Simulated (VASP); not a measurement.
## Au: single-point calculation

The run: single-point calculation of Au (1 atom in the cell). Method and program: Kohn-Sham DFT of a periodic cell, PBE, VASP PAW PBE potentials, recommended, no spin polarisation (VASP 6.6.1).

The structure derives from an entry of the Crystallography Open Database. It belongs to a series of runs on one base structure; here: grid = ENCUT=450 k=12x12x12 ISMEAR=1 SIGMA=0.15 PREC=Accurate EDIFF=1e-07 LREAL=False ADDGRID=False LASPH=True.

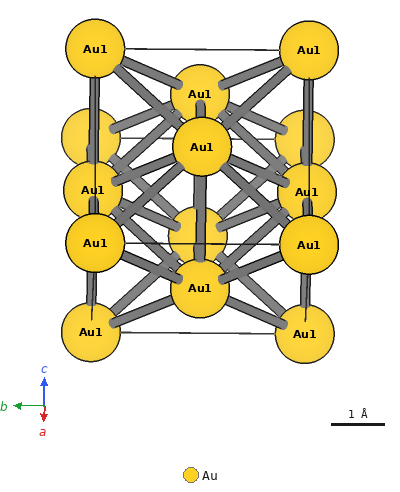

**Figure 1.** The structure as given in the input (ball-and-stick view of the cell 4 times as large as that of the calculation, set on its symmetry axes, seen at an oblique angle; atoms are numbered from 1 in the order of the input).

INCAR:
```
SYSTEM = Au
PREC = Accurate ; ENCUT = 450
EDIFF = 1E-7 ; ISMEAR = 1
SIGMA = 0.15 ; LREAL = .FALSE.
LASPH = .TRUE. ; NELM = 100
ALGO = Normal ; ISIF = 2
LWAVE = .FALSE. ; LCHARG = .FALSE.
GGA = PE ; NBANDS = 12
ADDGRID = .FALSE.
```

KPOINTS:
```
regular mesh
0
G
  12 12 12
  0 0 0
```

POSCAR:
```
Au
1.0
    0.0000000000      2.0350000000      2.0350000000
    2.0350000000      0.0000000000      2.0350000000
    2.0350000000      2.0350000000      0.0000000000
Au
1
Direct
    0.0000000000      0.0000000000      0.0000000000
```

Run on 1 thread of Intel Xeon @ 2.50GHz (Skylake/Cascade Lake), 176 GiB of memory available, shared host.

Launched with:
```bash
cat potpaw_PBE.64/Au/POTCAR > POTCAR
mpirun -np 1 vasp_std > vasp.out
```

OSZICAR:
```
N       E                     dE             d eps       ncg     rms          rms(c)
DAV:   1     0.439226821198E+02    0.43923E+02   -0.51795E+03  1832   0.726E+02
DAV:   2    -0.289404634729E+01   -0.46817E+02   -0.44035E+02  2032   0.174E+02
DAV:   3    -0.344322044082E+01   -0.54917E+00   -0.54885E+00  2036   0.183E+01
DAV:   4    -0.344502204777E+01   -0.18016E-02   -0.18015E-02  2068   0.119E+00
DAV:   5    -0.344503489876E+01   -0.12851E-04   -0.12849E-04  2144   0.972E-02    0.975E+00
DAV:   6    -0.319992578881E+01    0.24511E+00   -0.63158E-01  1864   0.648E+00    0.614E+00
DAV:   7    -0.317958098435E+01    0.20345E-01   -0.72626E-02  2040   0.221E+00    0.279E+00
DAV:   8    -0.317729672549E+01    0.22843E-02   -0.25262E-03  1860   0.425E-01    0.293E-01
DAV:   9    -0.317727470375E+01    0.22022E-04   -0.27686E-05  2100   0.450E-02    0.277E-02
DAV:  10    -0.317728012474E+01   -0.54210E-05   -0.28955E-06  2060   0.152E-02    0.213E-03
DAV:  11    -0.317728022759E+01   -0.10286E-06   -0.76347E-08  1824   0.218E-03    0.557E-04
DAV:  12    -0.317728021457E+01    0.13027E-07   -0.39802E-09  1084   0.570E-04
   1 F= -.31772802E+01 E0= -.31774901E+01  d E =0.629654E-03
```

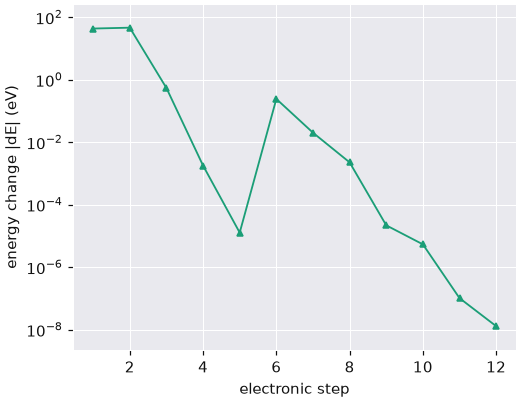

**Figure 2.** Convergence of the self-consistent field: energy change |dE| against the electronic step. It takes 12 electronic steps. The density is held fixed in the first few steps, and dE rises again when its update begins.

Parts of OUTCAR:
```
SYSTEM = Au
   PREC = Accurate
   ENCUT = 450
   EDIFF = 1E-7
   ISMEAR = 1
   LREAL = .FALSE.
   LASPH = .TRUE.
   NELM = 100
   ISIF = 2
   GGA = PE

 Found     72 irreducible k-points:

 Following reciprocal coordinates:
            Coordinates               Weight
  0.000000  0.000000  0.000000      1.000000
  0.083333  0.000000  0.000000      8.000000
  0.166667  0.000000  0.000000      8.000000
  0.250000  0.000000  0.000000      8.000000
  0.333333  0.000000  0.000000      8.000000
  0.416667  0.000000  0.000000      8.000000
   k-points           NKPTS =     72   k-points in BZ     NKDIM =     72   number of bands    NBANDS=     12
   number of dos      NEDOS =    301   number of ions     NIONS =      1
   total plane-waves  NPLWV =   8000
   dimension x,y,z NGX =    20 NGY =   20 NGZ =   20
   dimension x,y,z NGXF=    40 NGYF=   40 NGZF=   40
   ions per type =               1
   NGX,Y,Z   is equivalent  to a cutoff of  11.55, 11.55, 11.55 a.u.
   NGXF,Y,Z  is equivalent  to a cutoff of  23.11, 23.11, 23.11 a.u.
 SYSTEM =  Au
   PREC   = accura    normal or accurate (medium, high low for compatibility)
   ISTART =      0    job   : 0-new  1-cont  2-samecut
   ICHARG =      2    charge: 1-file 2-atom 10-const
   ISPIN  =      1    spin polarized calculation?
   LNONCOLLINEAR =      F non collinear calculations
   LSORBIT =      F    spin-orbit coupling
   LASPH  =      T    aspherical Exc in radial PAW
   ENCUT  =  450.0 eV  33.07 Ry    5.75 a.u.   4.98  4.98  4.98*2*pi/ulx,y,z
   NELM   =    100;   NELMIN=  2; NELMDL= -5     # of ELM steps
   EDIFF  = 0.1E-06   stopping-criterion for ELM
   LREAL  =      F    real-space projection
   EDIFFG = 0.1E-05   stopping-criterion for IOM
   NSW    =      0    number of steps for IOM
   IBRION =     -1    ionic relax: 0-MD 1-quasi-New 2-CG
   NFREE  =      0    steps in history (QN), initial steepest desc. (CG)
   ISIF   =      2    stress and relaxation
   ISYM   =      2    0-nonsym 1-usesym 2-fastsym
   POTIM  = 0.5000    time-step for ionic-motion
   TEBEG  =    0.0;   TEEND  =   0.0 temperature during run
   PSTRESS=    0.0 pullay stress
   NELECT =      11.0000    total number of electrons
   NUPDOWN=      -1.0000    fix difference up-down
   EMIN   =  10.00;   EMAX   =-10.00  energy-range for DOS
   EFERMI =   0.00;   METHOD = LEGACY
   ISMEAR =     1;   SIGMA  =   0.15  broadening in eV -4-tet -1-fermi 0-gaus
   EFERMI_NEDOS =   21; number of points for ismear=-14 and -15
   IALGO  =     38    algorithm
   IMIX   =      4    mixing-type and parameters
     AMIX     =   0.40;   BMIX     =  1.00
     AMIX_MAG =   1.60;   BMIX_MAG =  1.00
  volume/ion in A,a.u.               =      16.85       113.74
  Fermi-wavevector in a.u.,A,eV,Ry     =   1.420032  2.683470 27.436005  2.016489
  Thomas-Fermi vector in A             =   2.540990
   LORBIT       =      0    0 simple, 1 ext, 2 COOP (PROOUT), +10 PAW based schemes
   GGA     = PE    functional components
   LHFCALC =     F    Hartree Fock is set to
   AEXX    =    0.0000 exact exchange contribution
   IVDW    =     0    specifies the selected vdW correction
   LEPSILON=     F    determine dielectric tensor
   LRPA    =     F    only Hartree local field effects (RPA)
 non-spin polarized calculation
 Methfessel and Paxton  Order N= 1 SIGMA  =   0.15
  energy-cutoff  :      450.00
  volume of cell :       16.85
 maximum number of plane-waves:       380
   NGX =  9   NGY =  9   NGZ =  9

 number of electron      10.9999997 magnetization

 Free energy of the ion-electron system (eV)
  ---------------------------------------------------
  ext. energy  EPLUGINS =         0.00000000
  ---------------------------------------------------
  free energy    TOTEN  =        -3.17728021 eV

  energy without entropy =       -3.17790987  energy(sigma->0) =       -3.17749010

 E-fermi :   9.5772     XC(G=0): -12.7844     alpha+bet :-14.0880

 val. band max:        9.5706840506   @ k =   0.5000   0.3333   0.1667
 cond. band min:       9.7477170905   @ k =   0.5000   0.2500   0.0833
 fundamental gap:      0.1770330399
 Fermi energy:         9.5771887629

 k-point     1 :       0.0000    0.0000    0.0000
  band No.  band energies     occupation
      1      -0.3143      2.00000
      2       4.9047      2.00000
      3       4.9047      2.00000
      4       4.9047      2.00000
      5       6.4499      2.00000
      6       6.4499      2.00000
      7      24.1646      0.00000
      8      28.2309      0.00000
      9      28.2309      0.00000
     10      28.2309      0.00000
     11      33.1686      0.00000
     12      37.9326      0.00000

 k-point     2 :       0.0833    0.0000    0.0000
  band No.  band energies     occupation
      1      -0.0709      2.00000
      2       4.8265      2.00000
      3       4.9870      2.00000
      4       4.9870      2.00000
      5       6.4140      2.00000
      6       6.4140      2.00000
      7      24.4451      0.00000
      8      26.8187      0.00000
      9      28.5248      0.00000
     10      28.5248      0.00000
     11      34.0507      0.00000
     12      36.0496      0.00000

 k-point     3 :       0.1667    0.0000    0.0000
  band No.  band energies     occupation
      1       0.6090      2.00000
      2       4.6798      2.00000
      3       5.1534      2.00000
      4       5.1534      2.00000
      5       6.3956      2.00000
      6       6.3956      2.00000
      7      23.9374      0.00000
      8      25.2882      0.00000
      9      29.2788      0.00000
     10      29.2788      0.00000
     11      32.1569      0.00000
     12      34.3986      0.00000

 k-point     4 :       0.2500    0.0000    0.0000
  band No.  band energies     occupation
      1       1.5003      2.00000
      2       4.7676      2.00000
      3       5.1884      2.00000
      4       5.1884      2.00000
      5       6.6159      2.00000
      6       6.6159      2.00000
      7      20.9073      0.00000
      8      25.2634      0.00000
      9      29.7484      0.00000
     10      29.7484      0.00000
     11      31.4948      0.00000
     12      32.7731      0.00000

 k-point     5 :       0.3333    0.0000    0.0000
  band No.  band energies     occupation
      1       2.0950      2.00000
      2       5.0586      2.00000
      3       5.0587      2.00000
      4       5.6436      2.00000
      5       7.0708      2.00000
      6       7.0708      2.00000
      7      17.6050      0.00000
      8      24.5230      0.00000
      9      28.6215      0.00000
     10      28.6215      0.00000
     11      32.9200      0.00000
     12      33.2579      0.00000

 k-point     6 :       0.4167    0.0000    0.0000
  band No.  band energies     occupation
      1       2.2366      2.00000
      2       4.9206      2.00000
      3       4.9206      2.00000
      4       7.3634      2.00000
      5       7.4993      2.00000
      6       7.4993      2.00000
      7      14.5120      0.00000
      8      23.8590      0.00000
      9      27.3568      0.00000
     10      27.3568      0.00000
     11      34.3029      0.00000
     12      34.3029      0.00000

 [... further k-points ...]

------------------------ aborting loop because EDIFF is reached ----------------------------------------

  FORCE on cell =-STRESS in cart. coord.  units (eV):
  Direction    XX          YY          ZZ          XY          YZ          ZX
  --------------------------------------------------------------------------------------
  -------------------------------------------------------------------------------------
  Total        1.1158581      1.1158581      1.1158581      0.0000000      0.0000000      0.0000000
  in kB      106.0709111    106.0709111    106.0709111      0.0000000      0.0000000      0.0000000
  external PRESSURE =     106.0709111 kB  Pullay stress =       0.0000000 kB

 VOLUME and BASIS-vectors are now :
 -----------------------------------------------------------------------------
  energy-cutoff  :      450.00
  volume of cell :       16.85
      direct lattice vectors                 reciprocal lattice vectors
     0.000000000  2.035000000  2.035000000    -0.245700246  0.245700246  0.245700246
     2.035000000  0.000000000  2.035000000     0.245700246 -0.245700246  0.245700246
     2.035000000  2.035000000  0.000000000     0.245700246  0.245700246 -0.245700246

 POSITION                                       TOTAL-FORCE (eV/Angst)
 -----------------------------------------------------------------------------------
      0.00000      0.00000      0.00000         0.000000     -0.000000     -0.000000
 -----------------------------------------------------------------------------------
    total drift:                                0.000000      0.000000      0.000000

  FREE ENERGIE OF THE ION-ELECTRON SYSTEM (eV)
  ---------------------------------------------------
  free  energy   TOTEN  =        -3.1772802146 eV

  energy  without entropy=       -3.1779098684  energy(sigma->0) =       -3.17749010
```

CONTCAR:
```
Au
   1.00000000000000
     0.0000000000000000    2.0350000000000001    2.0350000000000001
     2.0350000000000001    0.0000000000000000    2.0350000000000001
     2.0350000000000001    2.0350000000000001    0.0000000000000000
  Au
     1
Direct
     0.0000000000000000    0.0000000000000000    0.0000000000000000

  0.00000000E+00  0.00000000E+00  0.00000000E+00
```

Summary:

| quantity | value |
| --- | --- |
| outcome | converged |
| space group (tolerance 0.01 Å) | Fm-3m (225) |
| electrons treated | 11 |
| free energy | −3.1773 eV |
| Fermi energy | 9.577 eV |
| gap on the k-point mesh | none (metallic) |
| pressure | 10.61 GPa |
| largest force (length of the vector) | under 0.001 eV/Å |
| wall time | 13 s |
| peak memory | 0.13 GiB |

Remarks:

Settings chosen away from the usual ones: grid = ENCUT=450 k=12x12x12 ISMEAR=1 SIGMA=0.15 PREC=Accurate EDIFF=1e-07 LREAL=False ADDGRID=False LASPH=True. The settings depart from the standard set-up of this series, which can bear on the numbers. Spin–orbit coupling is left out, which matters for Au.
